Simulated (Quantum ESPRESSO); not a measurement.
# Carriers in SnO2 (Cassiterite)

How do electrons and holes move in SnO2 (Cassiterite)? Find the band edges, their curvature and the transport coefficients against doping.

Method: DFT LDA, scalar-relativistic, plane waves, PseudoDojo norm-conserving pseudopotentials, in Quantum ESPRESSO 7.5.

**What experiment says.**

“Study on the Photocatalytic Properties of Flower-Shaped SnO2” (2022, pmc:9565917) quotes from earlier work for SnO2, rutile (bulk crystal): band gap (experimental gap quoted from earlier work) 3.6 eV [literature value quoted in passing in the paper's theory part; sample, method and …].

## (1) The structure

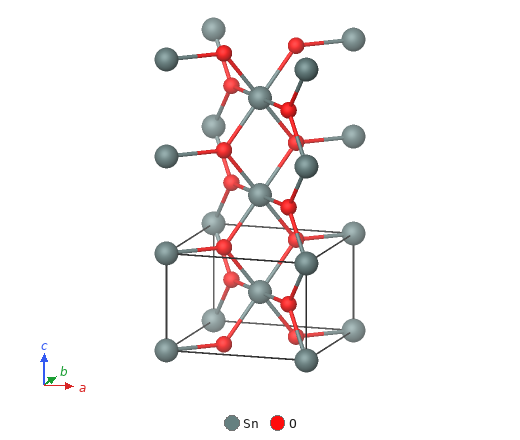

The starting structure, seen slightly off an axis (tin teal, oxygen red). 1×1×3 cells are drawn. Some periodic images of atoms are drawn too.

## (2) A first look on a coarse mesh

A cheap first run: it tells metal from semiconductor and sets the mesh and the occupations of what follows.

probe.in reads:

```
 &control
    calculation='scf',
    prefix='x',
    outdir='./tmp',
    pseudo_dir='./pseudo',
    tprnfor=.true.,
    tstress=.true.,
    verbosity='high',
 /
 &system
    ibrav=0,
    nat=6,
    ntyp=2,
    ecutwfc=84.0,
    occupations='smearing',
    smearing='gaussian',
    degauss=0.01,
 /
 &electrons
    conv_thr=1.0d-07,
    mixing_beta=0.7,
    electron_maxstep=100,
 /
ATOMIC_SPECIES
 Sn    118.7100  Sn.upf
 O      15.9990  O.upf
CELL_PARAMETERS angstrom
     4.738000000    0.000000000    0.000000000
     0.000000000    4.738000000    0.000000000
     0.000000000    0.000000000    3.186500000
ATOMIC_POSITIONS crystal
 Sn     0.000000000   0.000000000   0.000000000
 Sn     0.500000000   0.500000000   0.500000000
 O      0.307100000   0.307100000   0.000000000
 O      0.192900000   0.807100000   0.500000000
 O      0.692900000   0.692900000   0.000000000
 O      0.807100000   0.192900000   0.500000000
K_POINTS automatic
 4 4 6 0 0 0
```

Run with:

```
> OMP_NUM_THREADS=1 mpirun -n 4 pw.x -nk 4 -in probe.in > probe.out
```

Output:

```text
Program PWSCF v.7.5

     This program is part of the open-source Quantum ESPRESSO suite
     for quantum simulation of materials; please cite
         "P. Giannozzi et al., J. Phys.:Condens. Matter 21 395502 (2009);
         "P. Giannozzi et al., J. Phys.:Condens. Matter 29 465901 (2017);
         "P. Giannozzi et al., J. Chem. Phys. 152 154105 (2020);
     in publications or presentations arising from this work. More details at

     Message from routine setup:
     using ibrav=0 with symmetry is DISCOURAGED, use correct ibrav instead

     G-vector sticks info
     --------------------
     sticks:   dense  smooth     PW     G-vecs:    dense   smooth      PW
     Sum        2145    2145    621                50163    50163    7855

     Using Slab Decomposition

     bravais-lattice index     =            0
     lattice parameter (alat)  =       8.9535  a.u.
     unit-cell volume          =     482.7259 (a.u.)^3
     number of atoms/cell      =            6
     number of atomic types    =            2
     number of electrons       =        52.00
     number of Kohn-Sham states=           31
     kinetic-energy cutoff     =      84.0000  Ry
     charge density cutoff     =     336.0000  Ry
     scf convergence threshold =      1.0E-07
     mixing beta               =       0.7000
     number of iterations used =            8  plain     mixing
     Exchange-correlation= SLA  PW   NOGX NOGC
                           (   1   4   0   0   0   0   0)

     celldm(1)=   8.953522  celldm(2)=   0.000000  celldm(3)=   0.000000
     celldm(4)=   0.000000  celldm(5)=   0.000000  celldm(6)=   0.000000

     crystal axes: (cart. coord. in units of alat)
               a(1) = (   1.000000   0.000000   0.000000 )
               a(2) = (   0.000000   1.000000   0.000000 )
               a(3) = (   0.000000   0.000000   0.672541 )

     reciprocal axes: (cart. coord. in units 2 pi/alat)
               b(1) = (  1.000000  0.000000  0.000000 )
               b(2) = (  0.000000  1.000000  0.000000 )
               b(3) = (  0.000000  0.000000  1.486898 )

     PseudoPot. # 1 for Sn read from file:
     ./pseudo/Sn.upf
     Pseudo is Norm-conserving + core correction, Zval = 14.0
     Using radial grid of 1608 points,  6 beta functions with:
                l(1) =   0
                l(2) =   0
                l(3) =   1
                l(4) =   1
                l(5) =   2
                l(6) =   2

     PseudoPot. # 2 for O  read from file:
     ./pseudo/O.upf
     Pseudo is Norm-conserving + core correction, Zval =  6.0
     Using radial grid of  926 points,  5 beta functions with:
                l(1) =   0
                l(2) =   0
                l(3) =   1
                l(4) =   1
                l(5) =   2

     atomic species   valence    mass     pseudopotential
     Sn               14.00   118.71000     Sn( 1.00)
     O                 6.00    15.99900     O ( 1.00)

     16 Sym. Ops., with inversion, found ( 8 have fractional translation)

                                    s                        frac. trans.

      isym =  1     identity

 cryst.   s( 1) = (     1          0          0      )
                  (     0          1          0      )
                  (     0          0          1      )

 cart.    s( 1) = (  1.0000000  0.0000000  0.0000000 )
                  (  0.0000000  1.0000000  0.0000000 )
                  (  0.0000000  0.0000000  1.0000000 )

      isym =  2     180 deg rotation - cart. axis [0,0,1]

 cryst.   s( 2) = (    -1          0          0      )
                  (     0         -1          0      )
                  (     0          0          1      )

 cart.    s( 2) = ( -1.0000000  0.0000000  0.0000000 )
                  (  0.0000000 -1.0000000  0.0000000 )
                  (  0.0000000  0.0000000  1.0000000 )

      isym =  3     180 deg rotation - cart. axis [0,1,0]

 cryst.   s( 3) = (    -1          0          0      )    f =(  0.5000000 )
                  (     0          1          0      )       ( -0.5000000 )
                  (     0          0         -1      )       (  0.5000000 )

 cart.    s( 3) = ( -1.0000000  0.0000000  0.0000000 )    f =(  0.5000000 )
                  (  0.0000000  1.0000000  0.0000000 )       ( -0.5000000 )
                  (  0.0000000  0.0000000 -1.0000000 )       (  0.3362706 )

      isym =  4     180 deg rotation - cart. axis [1,0,0]

 cryst.   s( 4) = (     1          0          0      )    f =( -0.5000000 )
                  (     0         -1          0      )       (  0.5000000 )
                  (     0          0         -1      )       (  0.5000000 )

 cart.    s( 4) = (  1.0000000  0.0000000  0.0000000 )    f =( -0.5000000 )
                  (  0.0000000 -1.0000000  0.0000000 )       (  0.5000000 )
                  (  0.0000000  0.0000000 -1.0000000 )       (  0.3362706 )

      isym =  5     180 deg rotation - cart. axis [1,1,0]

 cryst.   s( 5) = (     0          1          0      )
                  (     1          0          0      )
                  (     0          0         -1      )

 cart.    s( 5) = (  0.0000000  1.0000000  0.0000000 )
                  (  1.0000000  0.0000000  0.0000000 )
                  (  0.0000000  0.0000000 -1.0000000 )

      isym =  6     180 deg rotation - cart. axis [1,-1,0]

 cryst.   s( 6) = (     0         -1          0      )
                  (    -1          0          0      )
                  (     0          0         -1      )

 cart.    s( 6) = (  0.0000000 -1.0000000  0.0000000 )
                  ( -1.0000000  0.0000000  0.0000000 )
                  (  0.0000000  0.0000000 -1.0000000 )

      isym =  7      90 deg rotation - cart. axis [0,0,-1]

 cryst.   s( 7) = (     0         -1          0      )    f =( -0.5000000 )
                  (     1          0          0      )       (  0.5000000 )
                  (     0          0          1      )       ( -0.5000000 )

 cart.    s( 7) = (  0.0000000  1.0000000  0.0000000 )    f =( -0.5000000 )
                  ( -1.0000000  0.0000000  0.0000000 )       (  0.5000000 )
                  (  0.0000000  0.0000000  1.0000000 )       ( -0.3362706 )

      isym =  8      90 deg rotation - cart. axis [0,0,1]

 cryst.   s( 8) = (     0          1          0      )    f =(  0.5000000 )
                  (    -1          0          0      )       ( -0.5000000 )
                  (     0          0          1      )       ( -0.5000000 )

 cart.    s( 8) = (  0.0000000 -1.0000000  0.0000000 )    f =(  0.5000000 )
                  (  1.0000000  0.0000000  0.0000000 )       ( -0.5000000 )
[...]
occupation numbers
[...]
k = 0.2500 0.2500-0.7434 (  6272 PWs)   bands (ev):

[...]
occupation numbers
[...]
k = 0.2500-0.5000 0.0000 (  6280 PWs)   bands (ev):

[...]
occupation numbers
[...]
k = 0.2500-0.5000 0.2478 (  6294 PWs)   bands (ev):

[...]
occupation numbers
[...]
k = 0.2500-0.5000 0.4956 (  6278 PWs)   bands (ev):

[...]
occupation numbers
[...]
k = 0.2500-0.5000-0.7434 (  6288 PWs)   bands (ev):

[...]
occupation numbers
[...]
k =-0.5000-0.5000 0.0000 (  6268 PWs)   bands (ev):

[...]
8.5117   8.5117  14.0402  14.0402  16.7380  16.7380  20.1892

     occupation numbers
[...]
1.0000   1.0000   0.0000   0.0000   0.0000   0.0000   0.0000

          k =-0.5000-0.5000 0.2478 (  6296 PWs)   bands (ev):

[...]
8.5315   8.5315  14.2900  14.2900  17.4584  17.4585  19.9386

     occupation numbers
[...]
1.0000   1.0000   0.0000   0.0000   0.0000   0.0000   0.0000

          k =-0.5000-0.5000 0.4956 (  6288 PWs)   bands (ev):

[...]
8.5720   8.5720  14.2980  14.2980  18.2353  18.2353  19.7795

     occupation numbers
[...]
1.0000   1.0000   1.0000   1.0000   1.0000   1.0000   1.0000   1.0000
     1.0000   1.0000   1.0000   1.0000   1.0000   1.0000   1.0000   1.0000
     1.0000   1.0000   0.0000   0.0000   0.0000   0.0000   0.0000

          k =-0.5000-0.5000-0.7434 (  6312 PWs)   bands (ev):

   -11.3705 -11.3705 -10.8732 -10.8732 -10.4504 -10.4504 -10.3480 -10.3480
   -10.3220 -10.3220  -7.3527  -7.3527  -5.9147  -5.9147   1.2287   1.2287
     4.2724   4.2724   6.8054   6.8054   6.9218   6.9218   8.4350   8.4350
     8.5926   8.5926  14.1141  14.1141  18.0767  18.0767  20.2078

     occupation numbers
     1.0000   1.0000   1.0000   1.0000   1.0000   1.0000   1.0000   1.0000
     1.0000   1.0000   1.0000   1.0000   1.0000   1.0000   1.0000   1.0000
     1.0000   1.0000   1.0000   1.0000   1.0000   1.0000   1.0000   1.0000
     1.0000   1.0000   0.0000   0.0000   0.0000   0.0000   0.0000

     the Fermi energy is     9.9879 ev

!    total energy              =    -446.48959078 Ry
     estimated scf accuracy    <          5.8E-09 Ry
     smearing contrib. (-TS)   =      -0.00000000 Ry
     internal energy E=F+TS    =    -446.48959078 Ry

     The total energy is F=E-TS. E is the sum of the following terms:
     one-electron contribution =    -116.82339920 Ry
     hartree contribution      =      98.14065261 Ry
     xc contribution           =    -120.37290891 Ry
     ewald contribution        =    -307.43393528 Ry

     convergence has been achieved in   8 iterations

     Forces acting on atoms (cartesian axes, Ry/au):

     atom    1 type  1   force =     0.00000000    0.00000000    0.00000000
     atom    2 type  1   force =     0.00000000    0.00000000    0.00000000
     atom    3 type  2   force =    -0.00404365   -0.00404365   -0.00000000
     atom    4 type  2   force =     0.00404365   -0.00404365    0.00000000
     atom    5 type  2   force =     0.00404365    0.00404365    0.00000000
     atom    6 type  2   force =    -0.00404365    0.00404365   -0.00000000
     The non-local contrib.  to forces
     atom    1 type  1   force =     0.00000000    0.00000000    0.00000000
     atom    2 type  1   force =     0.00000000    0.00000000    0.00000000
     atom    3 type  2   force =     0.10413568    0.10413568    0.00000000
     atom    4 type  2   force =    -0.10413568    0.10413568    0.00000000
     atom    5 type  2   force =    -0.10413568   -0.10413568    0.00000000
     atom    6 type  2   force =     0.10413568   -0.10413568    0.00000000
     The ionic contribution  to forces
     atom    1 type  1   force =    -0.00000000   -0.00000000    0.00000000
     atom    2 type  1   force =     0.00000000    0.00000000   -0.00000000
     atom    3 type  2   force =    -1.60595116   -1.60595116    0.00000000
     atom    4 type  2   force =     1.60595116   -1.60595116   -0.00000000
[...]
The local contribution  to forces
[...]
The core correction contribution to forces
[...]
The Hubbard contrib.    to forces
[...]
atom    5 type  2   force =     0.00000000    0.00000000    0.00000000
     atom    6 type  2   force =     0.00000000    0.00000000    0.00000000
     The SCF correction term to forces
     atom    1 type  1   force =     0.00000000   -0.00000000    0.00000000
     atom    2 type  1   force =     0.00000000    0.00000000   -0.00000000
     atom    3 type  2   force =    -0.00002221   -0.00002221    0.00000000
     atom    4 type  2   force =     0.00002221   -0.00002221    0.00000000
     atom    5 type  2   force =     0.00002221    0.00002221    0.00000000
     atom    6 type  2   force =    -0.00002221    0.00002221   -0.00000000

     Total force =     0.011437     Total SCF correction =     0.000063

     Computing stress (Cartesian axis) and pressure

          total   stress  (Ry/bohr**3)                   (kbar)     P=       -2.91
  -0.00005193   0.00000000   0.00000000           -7.64        0.00        0.00
   0.00000000  -0.00005193   0.00000000            0.00       -7.64        0.00
   0.00000000   0.00000000   0.00004452            0.00        0.00        6.55

     kinetic stress (kbar)  57046.07      0.00      0.00
                                0.00  57046.07      0.00
                                0.00      0.00  56218.57

     local   stress (kbar)   8794.16      0.00     -0.00
                                0.00   8794.16      0.00
                               -0.00      0.00 -13831.43

     nonloc. stress (kbar) -28567.16      0.00      0.00
                                0.00 -28567.16      0.00
                                0.00      0.00 -28277.38

     hartree stress (kbar)   7220.44     -0.00     -0.00
                               -0.00   7220.44     -0.00
                               -0.00     -0.00  15466.34

     exc-cor stress (kbar)   9813.71      0.00      0.00
                                0.00   9813.71      0.00
                                0.00      0.00   9813.71

     corecor stress (kbar) -18111.30      0.00     -0.00
                                0.00 -18111.30      0.00
                               -0.00      0.00 -18103.47

     ewald   stress (kbar) -36203.55      0.00      0.00
                                0.00 -36203.55      0.00
                                0.00      0.00 -21279.79

     hubbard stress (kbar)      0.00      0.00      0.00
                                0.00      0.00      0.00
                                0.00      0.00      0.00

     DFT-D   stress (kbar)      0.00      0.00      0.00
[...]
XDM     stress (kbar)      0.00      0.00      0.00
[...]
dft-nl  stress (kbar)      0.00      0.00      0.00
                                0.00      0.00      0.00
                                0.00      0.00      0.00

     TS-vdW  stress (kbar)      0.00      0.00      0.00
                                0.00      0.00      0.00
                                0.00      0.00      0.00

     MDB     stress (kbar)      0.00      0.00      0.00
                                0.00      0.00      0.00
                                0.00      0.00      0.00

     3D-RISM stress (kbar)      0.00      0.00      0.00
                                0.00      0.00      0.00
                                0.00      0.00      0.00

     Writing all to output data dir ./tmp/x.save/ :
     XML data file, charge density, pseudopotentials, collected wavefunctions

   JOB DONE.
```

Run time: 22 s. Hardware: 4 MPI ranks of Intel Xeon at 2.70GHz, shared host; peak memory 0.11 GiB.

A gap read on the k-mesh alone can miss the band edges.

Numbers from this step:

| Quantity | Value |
| --- | --- |
| free energy | -6074.8004 eV |
| energy per atom | -1012.4667 eV |
| volume per atom | 11.92 Å³ |
| pressure | -0.291 GPa |
| gap on the ground-state mesh | 1.126 eV |

Force by atom:

| atom | x (eV/Å) | y (eV/Å) | z (eV/Å) | size |
| --- | --- | --- | --- | --- |
| Sn1 | 0.000 | 0.000 | 0.000 | 0.000 |
| Sn2 | 0.000 | 0.000 | 0.000 | 0.000 |
| O3 | -0.104 | -0.104 | 0.000 | 0.147 |
| O4 | 0.104 | -0.104 | 0.000 | 0.147 |
| O5 | 0.104 | 0.104 | 0.000 | 0.147 |
| O6 | -0.104 | 0.104 | 0.000 | 0.147 |

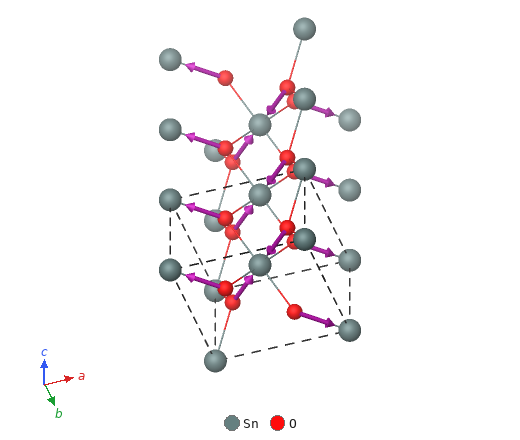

Force as arrows, the longest 0.147 eV/Å. 1×1×3 cells are drawn. Some periodic images of atoms are drawn too.

The cell starts near rest (-0.3 GPa), and the mesh shows a gap of 1.13 eV.

[end of part 1 of 5]

[Launcher and loader lines and one remark on files are left out of these logs.]

[Logs are printed without paths, hosts, clocks, repeated set-up lines and the standing remarks that a program may print on its own settings, such as how far it seeks lower states.]

[Hosts, paths, dates, database ids (printed as entryN), source tags and the programs' standing remarks are cut or masked in the printed files.]
